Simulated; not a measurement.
# C2H6AlPSi: inputs that go wrong

Aim: try 3 inputs for C2H6AlPSi as typed, read how each ends, and find what has to change.

Computed with an electronic-structure code, Gaussian basis. Level: the settings change from run to run.

## 1. The relaxed structure

The structure was relaxed beforehand with PBE0-D4 in a triple-zeta def2 set.

SMILES `C#C[SiH2][PH][AlH2]`, 11 atoms, charge 0, spin multiplicity 1.

Atoms are counted from 1 here; the program's logs count them from 0.

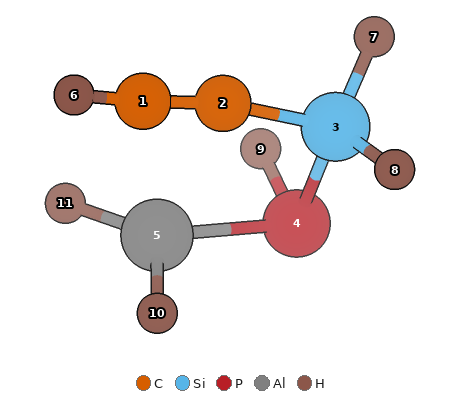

The geometry (carbon orange, silicon blue, phosphorus red, aluminium grey, hydrogen brown); atoms are numbered from 1 in the order of the file.

## 2. Attempt 1

in.yaml

```yaml
crystal:
  periodic: [false, false, false]
  atoms:
    - {symbol: C, position_ang: [0.519557, 1.424356, 1.406918]}
    - {symbol: C, position_ang: [-0.192730, 0.447621, 1.167103]}
    - {symbol: Si, position_ang: [-1.300008, -1.107430, 0.531266]}
    - {symbol: P, position_ang: [-0.216169, -1.384408, -1.405127]}
    - {symbol: Al, position_ang: [0.596134, 0.736036, -1.195199]}
    - {symbol: H, position_ang: [1.094915, 2.240345, 1.503570]}
    - {symbol: H, position_ang: [-1.066320, -2.093202, 1.527538]}
    - {symbol: H, position_ang: [-2.611409, -0.496785, 0.325988]}
    - {symbol: H, position_ang: [0.789961, -1.940627, -0.765656]}
    - {symbol: H, position_ang: [-0.042317, 1.804841, -1.749853]}
    - {symbol: H, position_ang: [2.411584, 0.712798, -0.978743]}
basis:
  gaussian: {orbitals: aug-cc-pVDZ}
magnetization: {spin_polarized: true, initial_magnetization: 3}
hamiltonian: {xc: {name: PBE}, dispersion: d3bjatm, pseudopotentials: {relativity: none}}
accuracy: high
scf: {lower_state_search: off}
```

The run is started by

```bash
> dft run in.yaml --threads 4 --pin off --events-out ev --progress --plain --max-ram 10444MiB
```

Standard output:

```text
Error: a molecule whose nuclei and cores have a total charge of 60 cannot have a net charge of 0 together with 3 unpaired electrons
```

Run time: 0.05 s. Hardware: 4 threads of Arm Neoverse V1, shared host.

Diagnosis: Refused before any calculation. The number of unpaired electrons doesn't fit the electron count. Its coordinates are also moved off the relaxed structure (shortest distance 1.00 Å, against 1.07 Å), and have to be restored too. Cure: make charge and initial_magnetization agree: an even electron count takes an even number of unpaired electrons.

## 3. Attempt 2

in.yaml

```yaml
crystal:
  periodic: [false, false, false]
  atoms:
    - {symbol: C, position_ang: [0.504667, 1.373979, 1.238123]}
    - {symbol: C, position_ang: [-0.254207, 0.436352, 1.084032]}
    - {symbol: Si, position_ang: [-1.214373, -1.035782, 0.475514]}
    - {symbol: P, position_ang: [-0.189184, -1.521481, -1.432949]}
    - {symbol: Al, position_ang: [0.743604, 0.660204, -1.140546]}
    - {symbol: H, position_ang: [1.141373, 2.204950, 1.450368]}
    - {symbol: H, position_ang: [-1.159128, -2.067667, 1.538872]}
    - {symbol: H, position_ang: [-2.607139, -0.563479, 0.289070]}
    - {symbol: H, position_ang: [0.884490, -2.119980, -0.711244]}
    - {symbol: H, position_ang: [-0.106865, 1.836136, -1.780968]}
    - {symbol: H, position_ang: [2.322161, 0.739768, -0.989670]}
basis:
  gaussian: {orbitals: def2-SVP}
magnetization: {spin_polarized: true, initial_magnetization: 1}
hamiltonian: {xc: {name: wPBEh}}
```

Same command.

Standard output:

```text
Error: a molecule whose nuclei and cores have a total charge of 60 cannot have a net charge of 0 together with 1 unpaired electrons
```

Run time: 0.05 s. Hardware: 4 threads of Arm Neoverse V1, shared host.

What is wrong: Refused before any calculation. The number of unpaired electrons doesn't fit the electron count. Cure: make charge and initial_magnetization agree: an even electron count takes an even number of unpaired electrons.

## 4. Attempt 3

in.yaml

```yaml
crystal:
  periodic: [false, false, false]
  atoms:
    - {symbol: C, position_ang: [0.504667, 1.373979, 1.238123]}
    - {symbol: C, position_ang: [-0.254207, 0.436352, 1.084032]}
    - {symbol: Si, position_ang: [-1.214373, -1.035782, 0.475514]}
    - {symbol: P, position_ang: [-0.189184, -1.521481, -1.432949]}
    - {symbol: Al, position_ang: [0.743604, 0.660204, -1.140546]}
    - {symbol: H, position_ang: [1.141373, 2.204950, 1.450368]}
    - {symbol: H, position_ang: [-1.159128, -2.067667, 1.538872]}
    - {symbol: H, position_ang: [-2.607139, -0.563479, 0.289070]}
    - {symbol: H, position_ang: [0.884490, -2.119980, -0.711244]}
    - {symbol: H, position_ang: [-0.106865, 1.836136, -1.780968]}
    - {symbol: H, position_ang: [2.322161, 0.739768, -0.989670]}
basis:
  gaussian: {orbitals: aug-pcseg-2}
total_charge: -2
hamiltonian: {xc: {name: r2SCAN0}}
output: {forces: true}
```

Launched as before.

Standard output:

```text
Functional definition: r2SCAN0
  name "r2SCAN0"
  cite "Bursch, Neugebauer, Ehlert & Grimme, J. Chem. Phys. 156, 134105 (2022) doi:10.1063/5.0086040"
  cite "Furness, Kaplan, Ning, Perdew & Sun, J. Phys. Chem. Lett. 11, 8208 (2020) doi:10.1021/acs.jpclett.0c02405"
  cite "Furness, Kaplan, Ning, Perdew & Sun, J. Phys. Chem. Lett. 11, 9248 (2020) doi:10.1021/acs.jpclett.0c03077"
  parent r2scan
  parameter a = 0.25
  parameter k0 = 0.174
  parameter k1 = 0.065
  parameter a1 = 4.9479
  exchange = (1 - a)*r2scan_x(k0 = k0, k1 = k1, a1 = a1) + a*exact_x
  correlation = r2scan_c
1791 factors; their error is unknown
mean field evaluation 1: about -25925.0685 eV, gradient 2.9e1 eV
mean field evaluation 2: about -25915.7434 eV, gradient 5.4e1 eV
mean field evaluation 4: about -25928.1636 eV, gradient 8.4e0 eV
mean field evaluation 8: about -25929.0155 eV, gradient 1.0e0 eV
mean field evaluation 16: about -25929.0489 eV, gradient 8.8e-2 eV
mean field evaluation 32: about -25929.1383 eV, gradient 6.3e-2 eV
Error: SIGTERM received: run cancelled behind 47 evaluations of the mean field
```

Run time: 91 s. Hardware: 4 threads of Arm Neoverse V1, shared host.

Diagnosis: The run hit its time limit. The charge is far from anything that the molecule holds. It asks for charge -2; the species has 0. Cure: type the charge that the molecule really has.

## 5. How the tries ended

```
attempt                level    ended                                                            cause    time
      1      PBE/aug-cc-pVDZ  refused  the number of unpaired electrons doesn't fit the electron count  0.05 s
      2       wPBEh/def2-SVP  refused  the number of unpaired electrons doesn't fit the electron count  0.05 s
      3  r2SCAN0/aug-pcseg-2  timeout          the charge is far from anything that the molecule holds    91 s
```

2 refused, 1 timeout. A refusal costs next to no computing time.
